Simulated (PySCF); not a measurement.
**BHLYP/def2-TZVPPD run of HCl (hydrogen chloride)**

What is the vertical electron affinity of HCl (hydrogen chloride) at BHLYP/def2-TZVPPD? 

The results are computed with PySCF 2.14.0.

4 further runs of the same task are left out: 4 set aside as unsound or not needed. Runs told in other sessions of the task aren't counted.

**Experimental background.**

NIST CCCBDB; in doubt, as an older value, an estimate or one at odds with other calculations quotes, for the gas: dipole moment 1.08 D.

The results are compared with them further down.

### 1 The system as given

HCl: 2 atoms, total charge 0, spin state singlet. SMILES: `Cl`. The coordinates come from a PBE0-D4/def2-TZVP relaxation.

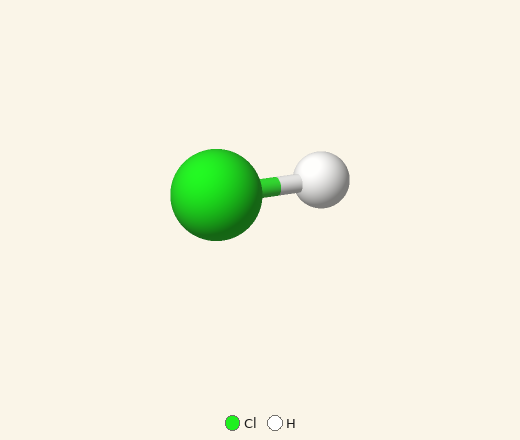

The structure, seen from a chosen angle (chlorine green, hydrogen white).

### 2 A single-point energy at BHLYP/def2-TZVPPD

The input, calc.py:

```python
from pyscf import gto, dft

mol = gto.M(
    atom=[
    ('Cl', (0.546000, -0.178500, 0.280800)),
    ('H', (-0.546000, 0.178500, -0.280800)),
],
    basis='def2-tzvppd',
    max_memory=1860,
    spin=0,
    charge=0,
    verbose=3,
)

mf = dft.RKS(mol)
mf.xc = 'bhandhlyp'
mf.conv_tol = 1e-10
mf.grids.level = 5
mf.kernel()
if not mf.converged:
    mf = mf.newton().run(mf.mo_coeff, mf.mo_occ)

e_final = mf.e_tot
print('E = %.10f Eh' % e_final)
```

Launch:

```
OMP_NUM_THREADS=1 python calc.py
```

The program printed:

```text
converged SCF energy = -460.81822359428
E = -460.8182235943 Eh
```

Wall time 3.3 s (1 thread of Arm Neoverse V1, shared host); peak memory 0.31 GiB.

### 3 The doublet anion, same level

The input, job.py:

```python
from pyscf import gto, dft

mol = gto.M(
    atom='Cl 0.546000 -0.178500 0.280800; H -0.546000 0.178500 -0.280800',
    verbose=4,
    charge=-1,
    spin=1,
    basis='def2-tzvppd',
    max_memory=1860,
)

calc0 = dft.UKS(mol)
calc0.xc = 'bhandhlyp'
calc0.grids.level = 5
calc0.conv_tol = 1e-10
calc0.kernel()
if not calc0.converged:
    calc0 = calc0.newton().run(calc0.mo_coeff, calc0.mo_occ)

e_tot = calc0.e_tot
print(f'total energy: {e_tot:.8f} hartree')
```

Launch:

```
OMP_NUM_THREADS=1 python job.py
```

The program printed:

```text
PySCF version 2.14.0

[INPUT] num. atoms = 2
[INPUT] num. electrons = 19
[INPUT] charge = -1
[INPUT] spin (= nelec alpha-beta = 2S) = 1
[INPUT] symmetry False subgroup None
[INPUT] Mole.unit = angstrom
[INPUT] Symbol           X                Y                Z      unit          X                Y                Z       unit  Magmom
[INPUT]  1 Cl     0.546000000000  -0.178500000000   0.280800000000 AA    1.031790464013  -0.337316113235   0.530635095778 Bohr   0.0
[INPUT]  2 H     -0.546000000000   0.178500000000  -0.280800000000 AA   -1.031790464013   0.337316113235  -0.530635095778 Bohr   0.0

nuclear repulsion = 7.03477695309743
number of shells = 24
number of NR pGTOs = 91
number of NR cGTOs = 68
basis = def2-tzvppd
ecp = {}

******** <class 'pyscf.dft.uks.UKS'> ********
method = UKS
initial guess = minao
damping factor = 0
level_shift factor = 0
DIIS = <class 'pyscf.scf.diis.CDIIS'>
diis_start_cycle = 1
diis_space = 8
diis_damp = 0
SCF conv_tol = 1e-10
SCF conv_tol_grad = None
SCF max_cycles = 50
direct_scf = True
direct_scf_tol = 1e-13
number electrons alpha = 10  beta = 9
XC library pyscf.dft.libxc version 7.0.0
    S. Lehtola, C. Steigemann, M. J.T. Oliveira, and M. A.L. Marques.,  SoftwareX 7, 1–5 (2018)
XC functionals = bhandhlyp
    Defined through Gaussian implementation.
radial grids:
    Treutler-Ahlrichs [JCP 102, 346 (1995); DOI:10.1063/1.469408] (M4) radial grids

becke partition: Becke, JCP 88, 2547 (1988); DOI:10.1063/1.454033
pruning grids: <function nwchem_prune>
grids dens level: 5
symmetrized grids: False
atomic radii adjust function: <function treutler_atomic_radii_adjust>
small_rho_cutoff = 0
Set gradient conv threshold to 1e-05
tot grids = 66592
init E= -460.747348448702
[... the frontier-level lines of each cycle are left out ...]


cycle= 1 E= -460.732561120158  delta_E= 0.0148  |g|= 0.17  |ddm|=  4.4
cycle= 2 E= -460.74890576559  delta_E= -0.0163  |g|= 0.167  |ddm|= 6.89
cycle= 3 E= -460.762239945824  delta_E= -0.0133  |g|= 0.0211  |ddm|= 0.293
cycle= 4 E= -460.763418895996  delta_E= -0.00118  |g|= 0.00917  |ddm|= 1.01
cycle= 5 E= -460.76409415962  delta_E= -0.000675  |g|= 0.00534  |ddm|= 0.95
cycle= 6 E= -460.764333863183  delta_E= -0.00024  |g|= 0.00302  |ddm|= 0.389
cycle= 7 E= -460.764466593414  delta_E= -0.000133  |g|= 0.00116  |ddm|= 0.36
cycle= 8 E= -460.764498150952  delta_E= -3.16e-05  |g|= 0.00038  |ddm|= 0.193
cycle= 9 E= -460.764501271421  delta_E= -3.12e-06  |g|= 0.000119  |ddm|= 0.0709
cycle= 10 E= -460.76450140866  delta_E= -1.37e-07  |g|= 2.1e-05  |ddm|= 0.0176
cycle= 11 E= -460.764501410031  delta_E= -1.37e-09  |g|= 6.14e-06  |ddm|= 0.0018
cycle= 12 E= -460.764501410068  delta_E= -3.67e-11  |g|= 1.99e-06  |ddm|= 0.000243
Extra cycle  E= -460.764501410078  delta_E= -9.61e-12  |g|= 1.29e-06  |ddm|= 8.78e-05
converged SCF energy = -460.764501410078  <S^2> = 0.75039062  2S+1 = 2.0003906
total energy: -460.76450141 hartree
```

Run time: 6.6 s. Hardware: 1 thread of Arm Neoverse V1, shared host; peak memory 0.32 GiB.

### 4 Results

Level: BHLYP/def2-TZVPPD.

| quantity | value |
| --- | --- |
| singlet HCl: total energy | -460.81822 Eh |
| singlet HCl: dipole moment | 1.14 D |
| singlet HCl: HOMO energy | -10.83 eV |
| singlet HCl: LUMO energy | 0.47 eV |
| singlet HCl: HOMO–LUMO gap | 11.30 eV |
| doublet anion: total energy | -460.76450 Eh |
| doublet anion: HOMO energy (highest over α and β) | 2.52 eV |
| doublet anion: LUMO energy (lowest over α and β) | 5.12 eV |
| doublet anion: ⟨S²⟩ | 0.750 |
| vertical electron affinity (to the doublet anion) | -1.462 eV |

What this shows: The anion lies 1.46 eV (34 kcal/mol) above the neutral: the electron isn't bound at this level, and such a value depends on the basis. At BHLYP/def2-TZVPPD: Experiment gives 1.08 D for the dipole moment (NIST CCCBDB; in doubt, as an older value, an estimate or one at odds with other calculations), so the computed value is 0.06 D (5 %) too high. The HOMO (doublet anion) lies at positive energy, 2.52 eV, from the functional's self-interaction, a short basis or an electron that isn't bound; only total energies against the neutral tell.
